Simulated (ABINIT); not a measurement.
A series of runs on SiC (F-43m).

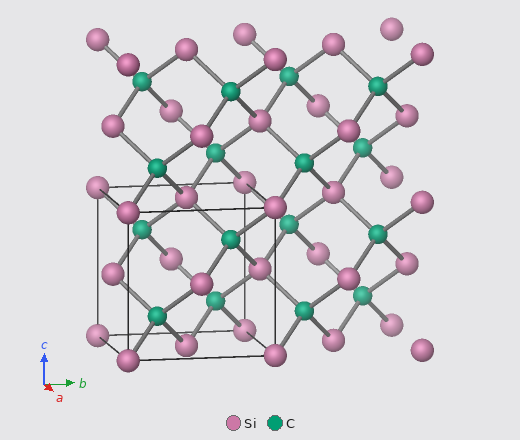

The structure (silicon pink, carbon teal). Bonds to atoms that aren't drawn are left out. 1×2×2 conventional cells are drawn. Some periodic images of atoms are drawn too.

```xyz
2
Lattice="0.0000 2.1790 2.1790 2.1790 0.0000 2.1790 2.1790 2.1790 0.0000" Properties=species:S:1:pos:R:3 pbc="T T T"
Si    0.0000    0.0000    0.0000
C     1.0895    1.0895    1.0895
```

The cell and positions come from the Crystallography Open Database and are kept as given unless a step says otherwise.

G0W0 on PBE (6×6×6 mesh, Godby-Needs plasmon pole), bands and screening cutoff raised together. Program: ABINIT 10.8.3.

| run | 1000 / bands | G0W0 gap (eV) |
| --- | --- | --- |
| 529 bands, screening to 598.7 eV | 1.89 | 2.182 |
| 248 bands, screening to 359.2 eV | 4.032 | 2.157 |
| 162 bands, screening to 269.4 eV | 6.173 | 2.124 |
| 108 bands, screening to 203.5 eV | 9.259 | 2.084 |
| 69 bands, screening to 149.7 eV | 14.49 | 1.990 |

**Question.** Fit the values against 1000 / bands by a straight line and predict the withheld run, 365 bands, screening to 466.9 eV (1000 / bands = 2.74). How good is the prediction?

Least squares: the means are x = 7.169 and y = 2.107 eV; Σ(x − x̄)(y − ȳ) = -1.475 and Σ(x − x̄)² = 96.7, so the slope is -0.01525.

G0W0: 2.217 −0.01525 x eV, with an r.m.s. residual of 0.005 eV. It predicts 2.175 eV; the run gave 2.173 eV, a miss of −0.002 eV, 1 % of the range of the series. The prediction is good.

With all rows in place the slope between neighbours lies between -0.01796 and -0.0106, so the series is no line and its intercept is not to be trusted; the two rows nearest to it give 2.202 eV.

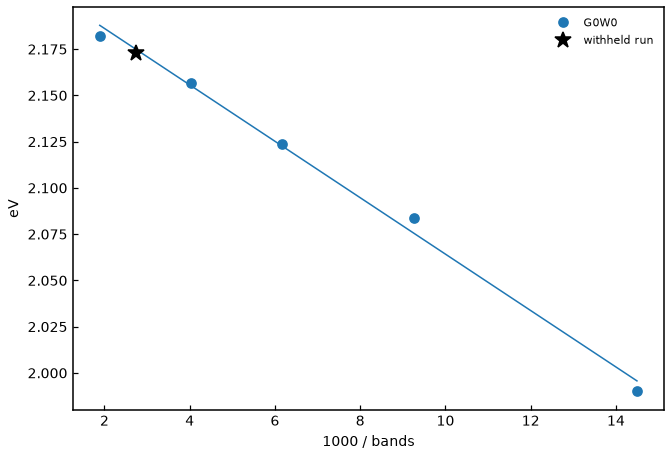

The fit and the withheld run.

Limits: not at the basis limit.

Measured cost of this study's runs, whether or not they are used above (ABINIT, PBE, SiC, 2 atoms, cutoff 37 Ha), all on 4 MPI ranks of Arm Neoverse V1, shared host:

| run | k-mesh | bands | screening cutoff | frequencies | wall time |
| --- | --- | --- | --- | --- | --- |
| SCF | 8×8×8 | – | – | – | 4.2 s |
| states at fixed density | 6×6×6 | 537 | – | – | 17 s |
| screening | 6×6×6 | 69 | 5.5 Ha | plasmon pole | 24 s |
| G0W0 self-energy | 6×6×6 | 69 | 5.5 Ha | plasmon pole | 5.1 s |
| screening | 6×6×6 | 108 | 7.5 Ha | plasmon pole | 42 s |
| G0W0 self-energy | 6×6×6 | 108 | 7.5 Ha | plasmon pole | 13 s |
| screening | 6×6×6 | 162 | 9.9 Ha | plasmon pole | 72 s |
| G0W0 self-energy | 6×6×6 | 162 | 9.9 Ha | plasmon pole | 31 s |
| screening | 6×6×6 | 248 | 13.2 Ha | plasmon pole | 2.6 min |
| G0W0 self-energy | 6×6×6 | 248 | 13.2 Ha | plasmon pole | 2.1 min |
| screening | 6×6×6 | 365 | 17.2 Ha | plasmon pole | 7.5 min |
| G0W0 self-energy | 6×6×6 | 365 | 17.2 Ha | plasmon pole | 5.9 min |
| screening | 6×6×6 | 529 | 22 Ha | plasmon pole | 20 min |
| G0W0 self-energy | 6×6×6 | 529 | 22 Ha | plasmon pole | 19 min |

Each time is that of one step. Some steps read the files of earlier runs, which need not all be listed here.

[Paths, hosts, dates, memory and timing lines, banners, echoed tables and standing remarks are left out of the program output.]

[Logs are printed without paths, hosts, clocks, repeated set-up lines and the standing remarks that a program may print on its own settings, such as how far it seeks lower states.]

[Runs of the session that timed out or met a known fault of the program may be left out.]

[Hosts, paths, dates, database ids (printed as entryN), source tags and the programs' standing remarks are cut or masked in the printed files.]

[G0W0 gaps are taken among the corrected bands and points alone; a level outside them can change the order at an edge.]

[Where the unnamed code stands beside ABINIT at settings called matched, ABINIT's density can come from a denser mesh and the files from another edition; pairs whose starting gaps differed by over 0.03 eV were left out, so agreement reads better than it is.]
